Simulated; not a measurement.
# CO on a two-dimensional sheet of MnBr₂: a probe moved over the surface at fixed height

Aim: map the energy of CO on a two-dimensional sheet of MnBr₂ (3 atoms of substrate and one adsorbate in a 1 × 1 cell) over two coordinates, and find its wells, ridges and stiffness.

The COD entry's cell or inner coordinates are ideal or old and differ from later refinements, so a difference from it is no clean test against experiment.

Computed with an electronic-structure code (DFT PBE+D3(BJ), scalar-relativistic, plane waves, PAW, unless a step's input says otherwise).

2 further runs of the same task are left out: 2 set aside as unsound or not needed.

## Step 1: The structure to begin with

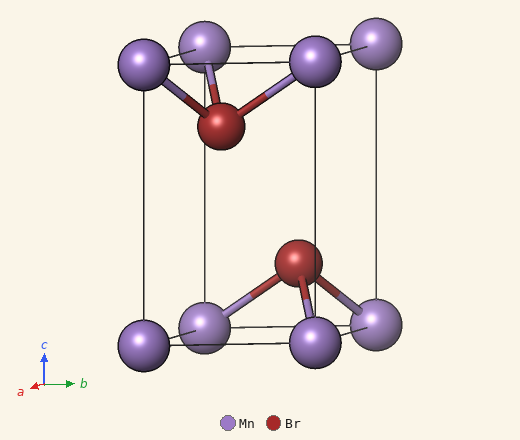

The starting structure, seen slightly off an axis (manganese light purple, bromine red). Atoms on the faces are drawn again on the opposite ones.

Structure file:

```
Mn Br
1.0
     3.82316    0.00000    0.00000
    -1.91158    3.31096    0.00000
     0.00000    0.00000    6.21560
Mn Br
1 2
Direct
  0.00000 0.00000 0.00000
  0.33333 0.66667 0.24384
  0.66667 0.33333 0.75616
```

This cell was relaxed beforehand with the same method: volume 26.23 Å³/atom, gap on the mesh 1.41 eV, site moments up to 4.4 μB.

## Step 2: Setting up the map

Atoms count from 1 in the order of the input.

CO (O end down) is moved over the surface cell at a fixed height above a rigid substrate; the origin of the map has the adsorbate above Br3; the height is held at 3.70 Å.

- position of O4 along the first surface vector, from above Br3: 6 values from 0.000 to 0.833, periodic
- position of O4 along the second surface vector, from above Br3: 6 values from 0.000 to 0.833, periodic

Nothing else is relaxed. Points are written as (first, second).

The two vectors of the plane (Å): (3.822, 0.000, 0.000); (-1.911, 3.310, 0.000).

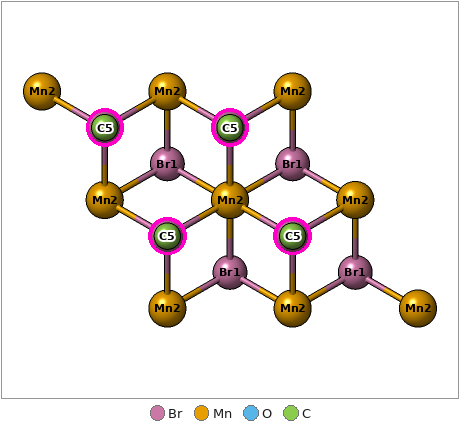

The geometry at (0/6, 0/6) of the map's two axes. Rings mark the moved atoms.

Of the runs on the grid, 8 are shown in the steps below; the others differ only in the two coordinates.

## Step 3: The run at (0/6, 0/6) of the map's two axes

A dipole layer in the vacuum cancels the field that periodic copies would set up if the slab's two faces differ.

input.yaml

```yaml
crystal:
  lattice:
    - [3.8217863377, 0.0, 0.0]
    - [-1.9108931689, 3.3097640563, 0.0]
    - [0.0, 0.0, 21.9000832902]
  atoms:
    - { symbol: Br, position: [0.6666666667, 0.3333333333, 0.1826477072], spin: 0.12 }
    - { symbol: Mn, position: [0.0, 0.0, 0.2522840471], spin: 4.86 }
    - { symbol: Br, position: [0.3333333333, 0.6666666667, 0.3219203871], spin: 0.12 }
    - { symbol: O, position: [0.3333333333, 0.6666666667, 0.4908695162] }
    - { symbol: C, position: [0.3333333333, 0.6666666667, 0.5433807321] }
basis:
  ecutwfc: 420
kpoints:
  mp_grid: { grid: [9, 9, 1] }
hamiltonian:
  xc: pbe
  dispersion: d3bj
scf:
  occupations: { method: gaussian, width: 0.05 }
output:
  forces: true
  eigenvalues: true
  populations: true
magnetization:
  spin_polarized: true
efield:
  axis: 3
  dipole_correction: true
  ramp_width: 0.04
```

On the command line:

```
$ dft run input.yaml --threads 1 --pin off --max-ram 3072MiB --backend cpu --events-out ev --progress --plain --runs-dir out
```

What it wrote:

```text
Warning: RAYON_NUM_THREADS=1 ignored (pool sized by the plan → 1); use --threads N
Engine: dft, aarch64-unknown-linux-gnu
Pseudopotentials: kind: paw
Pseudopotential: Br, paw, valence charge 7, recommended cutoff 420 eV (normal), Br.paw
Pseudopotential: Mn, paw, valence charge 15, recommended cutoff 420 eV (normal), Mn.paw
Pseudopotential: O, paw, valence charge 6, recommended cutoff 420 eV (normal), O.paw
Pseudopotential: C, paw, valence charge 4, recommended cutoff 420 eV (normal), C.paw
Functional definition: PBE
  parameter kappa = 0.804
  parameter beta = 0.06672455060314922
  exchange = pbe_x(kappa = kappa, mu = beta*pi^2/3)
  correlation = pbe_c(beta = beta)
Crystal: 5 atoms, lattice volume = 277.019 Å³
Basis set: ecut = 420 eV, 5401 PW (Γ), exchange–correlation on 54×54×300 points (8 copies of the dense FFT grid, shifted against one another)
Bands: 28, of which v1, the nominal top of the filled ones, is band 20 counted from 1 (19 counted from 0)
Symmetry: 6 space group operations
k-points: 12 of 81 (time reversal used)
Non-local potential: Br, projectors of the file, l = 0: 2, l = 1: 2, l = 2: 2
Non-local potential: Mn, projectors of the file, l = 0: 3, l = 1: 2, l = 2: 3, l = 3: 1
Non-local potential: O, projectors of the file, l = 0: 2, l = 1: 2, l = 2: 1
Non-local potential: C, projectors of the file, l = 0: 2, l = 1: 2, l = 2: 1
PAW form: soft (Blöchl's): semilocal exchange-correlation on the pseudo side does not see the compensation charge
PAW one-centre angular grid: Br, 110 points (default); XC on 64 Gauss nodes
PAW one-centre angular grid: Mn, 590 points (default); XC on 64 Gauss nodes
PAW one-centre angular grid: O, 110 points (default); XC on 64 Gauss nodes
PAW one-centre angular grid: C, 110 points (default); XC on 64 Gauss nodes
Starting moments: Σ|m| = 5.1 μB on 3 of 5 sites
Initial wavefunctions: pseudopotential atomic-orbital guess
Functional: x = pbe(κ = 0.804, μ = 0.2195149727645171), c = pbe(β = 0.06672455060314922)
SCF iter   1: F=—  HF=-10284.562712 eV  |F-HF|=—  |Δ(HF+E_count)|=         —  Δρ=2.06e-2 (↑2.06e-2 ↓1.91e-2)  dr2=2.93e0  dr2_m=2.11e-2  M=5.000 μB ∫|m|=5.001 μB  β_m=1.00  ethr=3.10e-3  p=-0.000 e·Å  D=-3.23e-8 V/Å  ΔV_dip=0.00 eV  dr2_dipole=6.24e-3  V_vac-E_F(+/−)=5.04/5.04 eV  ⟨swp⟩=10.2  Hψ=3982  notcnv=0
Mixer restart at iter 1: flushing history
efield: sawtooth ramp at fractional position 0.8430 (placed from the atoms, in the widest stretch of the axis that holds none; the zero of the levels goes with the place), width 0.0400; the density the first Hamiltonian is built on has a dipole p = -0.000 e·Å; the dipole correction subtracts the counter field D = -3.23e-8 V/Å, which shifts the + side's vacuum level by +0.00 eV against the − side's; the planar-averaged density in the ramp window peaks in size at 1.2e-6 e/Å³
preconditioner: auto → Resta (q_TF=auto, 1.968 Å⁻¹)  ε∞=2.5  [insulator: Δε(μ)=1.237 eV  Ē_g=9.712 eV  σ=0.050 eV  W_gap=1.00  n_scr=30 (ndim 8)  ℏωp=12.0 eV  f_vac=0.539  D(μ)=0.00/eV (n_scr^D=0)  ε∞_Penn≈2.5  vacuum switching on, ρ_ref=6.8e-3 e/Å³]
spin=Collinear: Resta preconditioning applied to the charge; magnetization (m = ρ↑ − ρ↓) channel mixes plain (no charge-response kernel on spin).
SCF iter   2: F=—  HF=-10284.579360 eV  |F-HF|=—  |Δ(HF+E_count)|=   1.66e-2  Δρ=1.13e-2 (↑1.07e-2 ↓1.13e-2)  dr2=7.78e-1  dr2_m=2.54e-3  M=5.000 μB ∫|m|=5.001 μB  β_m=0.39  ethr=3.10e-3  p=0.021 e·Å  D=1.36e-2 V/Å  ΔV_dip=-0.30 eV  dr2_dipole=3.57e-3  V_vac-E_F(+/−)=4.61/4.91 eV  ⟨swp⟩=2.4  Hψ=1392  notcnv=0  defer=64
density mixer auto → msr1: gapped (density of states about μ 0.15 of a free-electron gas's, 30 screened modes)
SCF iter   3: F=—  HF=-10284.805687 eV  |F-HF|=—  |Δ(HF+E_count)|=   2.26e-1  Δρ=5.78e-3 (↑5.40e-3 ↓5.78e-3)  dr2=2.04e-1  dr2_m=6.14e-3  M=5.000 μB ∫|m|=5.003 μB  β_m=0.46  ethr=2.00e-3  p=-0.011 e·Å  D=-7.26e-3 V/Å  ΔV_dip=0.16 eV  dr2_dipole=1.41e-4  V_vac-E_F(+/−)=5.12/4.96 eV  ⟨swp⟩=2.0  Hψ=1113  notcnv=0  defer=65
SCF iter   4: F=—  HF=-10284.900327 eV  |F-HF|=—  |Δ(HF+E_count)|=   9.46e-2  Δρ=2.07e-3 (↑1.65e-3 ↓2.07e-3)  dr2=1.44e-2  dr2_m=2.85e-3  M=5.000 μB ∫|m|=5.002 μB  β_m=0.53  ethr=5.23e-4  p=-0.017 e·Å  D=-1.09e-2 V/Å  ΔV_dip=0.24 eV  dr2_dipole=8.21e-5  V_vac-E_F(+/−)=5.37/5.13 eV  ⟨swp⟩=2.0  Hψ=1277  notcnv=0  defer=65
SCF iter   5: F=—  HF=-10284.908908 eV  |F-HF|=—  |Δ(HF+E_count)|=   8.58e-3  Δρ=9.12e-4 (↑9.12e-4 ↓5.40e-4)  dr2=1.79e-3  dr2_m=9.58e-4  M=5.000 μB ∫|m|=5.001 μB  β_m=0.57  ethr=3.69e-5  p=-0.021 e·Å  D=-1.37e-2 V/Å  ΔV_dip=0.30 eV  dr2_dipole=2.36e-7  V_vac-E_F(+/−)=5.44/5.14 eV  ⟨swp⟩=2.0  Hψ=1181  notcnv=0  defer=65
SCF iter   6: F=—  HF=-10284.909569 eV  |F-HF|=—  |Δ(HF+E_count)|=   6.61e-4  Δρ=1.58e-4 (↑1.58e-4 ↓1.26e-4)  dr2=9.26e-5  dr2_m=1.95e-5  M=5.000 μB ∫|m|=5.001 μB  β_m=0.79  ethr=4.60e-6  p=-0.022 e·Å  D=-1.42e-2 V/Å  ΔV_dip=0.31 eV  dr2_dipole=7.01e-7  V_vac-E_F(+/−)=5.48/5.17 eV  ⟨swp⟩=2.0  Hψ=1107  notcnv=0  defer=65
SCF iter   7: F=—  HF=-10284.909690 eV  |F-HF|=—  |Δ(HF+E_count)|=   1.21e-4  Δρ=3.58e-5 (↑3.46e-5 ↓3.58e-5)  dr2=9.48e-6  dr2_m=2.71e-7  M=5.000 μB ∫|m|=5.001 μB  β_m=0.80  ethr=2.37e-7  p=-0.023 e·Å  D=-1.48e-2 V/Å  ΔV_dip=0.32 eV  dr2_dipole=5.87e-9  V_vac-E_F(+/−)=5.48/5.15 eV  ⟨swp⟩=2.0  Hψ=1043  notcnv=0  defer=65
SCF iter   8: F=—  HF=-10284.909689 eV  |F-HF|=—  |Δ(HF+E_count)|=   1.16e-6  Δρ=5.97e-6 (↑5.97e-6 ↓4.88e-6)  dr2=2.67e-7  dr2_m=2.20e-8  M=5.000 μB ∫|m|=5.001 μB  β_m=0.84  ethr=2.43e-8  p=-0.023 e·Å  D=-1.48e-2 V/Å  ΔV_dip=0.32 eV  dr2_dipole=2.85e-12  V_vac-E_F(+/−)=5.48/5.16 eV  ⟨swp⟩=2.0  Hψ=1001  notcnv=0  defer=65
SCF iter   9: F=-10284.909689 eV  HF=-10284.909689 eV  |F-HF|=1.10e-8  |Δ(HF+E_count)|=   1.76e-7  Δρ=2.16e-6 (↑2.16e-6 ↓1.06e-6)  dr2=2.73e-8  dr2_m=2.59e-9  M=5.000 μB ∫|m|=5.001 μB  ethr=2.56e-10  p=-0.023 e·Å  D=-1.48e-2 V/Å  ΔV_dip=0.32 eV  dr2_dipole=1.48e-9  V_vac-E_F(+/−)=5.48/5.16 eV  ⟨swp⟩=10.8  Hψ=3557  notcnv=0
SCF 1 converged in 9 iterations: F = -10284.909689 eV  dr2 = 2.73e-8
SCF converged after 9 iterations
Magnetization: 5.0000 μB (22.0000 up, 17.0000 down)
Absolute magnetization: 5.0002 μB (∫|ρ↑−ρ↓|, with the PAW one-centre terms)
Spin contamination: 0.0076 ħ² per cell (⟨S²⟩ above its minimum at these occupations)
Per-site moments (μB) at R_I (Å): [(0.11129868681949785, 1.1064258609674293), (4.414453434770487, 1.1064258609674293), (0.11137536036101042, 1.1064258614810625), (0.00013005487935008943, 0.4743750007753661), (3.0880389475779436e-5, 0.4743750007753661)]
Free energy (F): -10284.909689 eV
Harris-Foulkes:  -10284.909689 eV  (|F-HF|=1.10e-8)
Internal energy: -10284.909689 eV  (E = F + TS)
E sigma→0 (E₀):  -10284.909689 eV
Fermi energy:    -1.299847 eV
Dipole field:    D = -0.014783 V/Å  (p = -0.022631 e·Å, saw-weighted, corrected)
Work function:   Φ+ = 5.4800 eV   Φ− = 5.1562 eV
Levels:          The Fermi level and band energies are counted from a zero that moves with the ramp; work functions are not
--- Per-component energies (eV) ---
  E_band       = -720.497271
  E_kinetic    = 817.116759
  E_local      = -18380.988225  (includes V_loc(G=0)·N_el)
  E_nonlocal   = 472.524218
  E_hartree    = 8620.824500
  E_xc         = -755.873090
  E_vxc        = -494.408385  (∫ρ·V_xc dr)
  E_paw        = -6058.144296  (= ΣΔE_a)
  E_vpaw       = -375.835332  (= ΣTr[D̂ρ^β])
  E_aug_tail   = 0.002420  (compensation charges beyond the density's cutoff)
  E_efield     = 0.000167  (sawtooth field / dipole correction)
  E_vefield    = -0.557351  (∫n·V_field dr)
  E_ewald      = 5000.382233
  E_disp       = -0.754374  (pairwise vdW)
  E_smearing   = -0.000000  (= −TS)
  E_closure    = 0.000000  (closes the sum)
  Σ components = -10284.909689   (vs F -10284.909689, Δ=0.00e0)
--- Forces (eV/Å), atoms counted from 1 ---
  atom   1  Br     0.00000000     0.00000000     0.00193626
  atom   2  Mn    -0.00000000    -0.00000000     0.00436847
  atom   3  Br    -0.00000000    -0.00000000     0.00405231
  atom   4  O     -0.00000000     0.00000000     1.55785909
  atom   5  C      0.00000000    -0.00000000    -1.56826314
  max |Σ_I F_I| component: 4.70e-5 eV/Å
--- Band table (eV; the first three rows and the last of 24) ---
  k-point 0 ↑: bands = ["-83.1390", "-51.8949", "-51.8943", "-51.8943", "-25.5266", "-17.2045", "-16.6902", "-10.6793", "-7.9332", "-7.9332", "-6.8145", "-5.9096", "-5.6603", "-5.6603", "-4.3227", "-4.3227", "-4.1150", "-3.9718", "-3.5517", "-3.5517", "-2.0374", "-2.0374", "1.2416", "1.9790", "1.9790", "2.5636", "3.5485", "3.8472"]
  k-point 1 ↑: bands = ["-83.1390", "-51.8948", "-51.8947", "-51.8944", "-25.5230", "-17.1452", "-16.6645", "-10.6681", "-7.9984", "-7.9453", "-6.7282", "-5.8496", "-5.7932", "-5.6359", "-4.5985", "-4.4403", "-4.1577", "-4.0063", "-3.5457", "-3.5234", "-2.3530", "-2.0939", "1.6803", "1.7957", "1.9490", "3.0825", "3.7177", "3.9576"]
  k-point 2 ↑: bands = ["-83.1389", "-51.8958", "-51.8947", "-51.8947", "-25.5138", "-16.9866", "-16.6007", "-10.6394", "-8.1488", "-7.9756", "-6.5500", "-6.0659", "-5.6840", "-5.5859", "-5.3623", "-4.6336", "-4.2342", "-4.0514", "-3.6070", "-3.5830", "-2.6708", "-2.1747", "1.3734", "1.8752", "2.4467", "3.3802", "4.1165", "4.4140"]
  k-point 11 ↓: bands = ["-78.2987", "-47.1508", "-47.1508", "-47.1403", "-25.4914", "-16.3737", "-16.3709", "-10.5693", "-8.2596", "-8.2596", "-6.1232", "-5.7874", "-5.7849", "-5.3151", "-5.0767", "-4.4659", "-4.4586", "0.0281", "0.1872", "0.1879", "0.7700", "0.7747", "1.0560", "1.0596", "3.9611", "5.2106", "5.2845", "6.3003"]
--- Löwdin populations: 5 sites ---
  site symbol       q [e]    m [muB]
     0     Br      7.4390     0.1717
     1     Mn     13.9623     4.6277
     2     Br      7.4383     0.1714
     3      O      6.0885     0.0001
     4      C      3.7585     0.0001
  spilling = 0.008037 (of n_electrons = 39.000000)
```

Wall time 21 s (1 thread of Arm Neoverse V2, shared host); peak memory 0.53 GiB.

This gives gap on the mesh 1.48 eV; ionisation potential 6.22 eV (top face), 5.89 eV (bottom face); electron affinity 4.74 eV (top face), 4.42 eV (bottom face); dipole along +c -0.023 e·Å per cell.

[end of part 1 of 4]
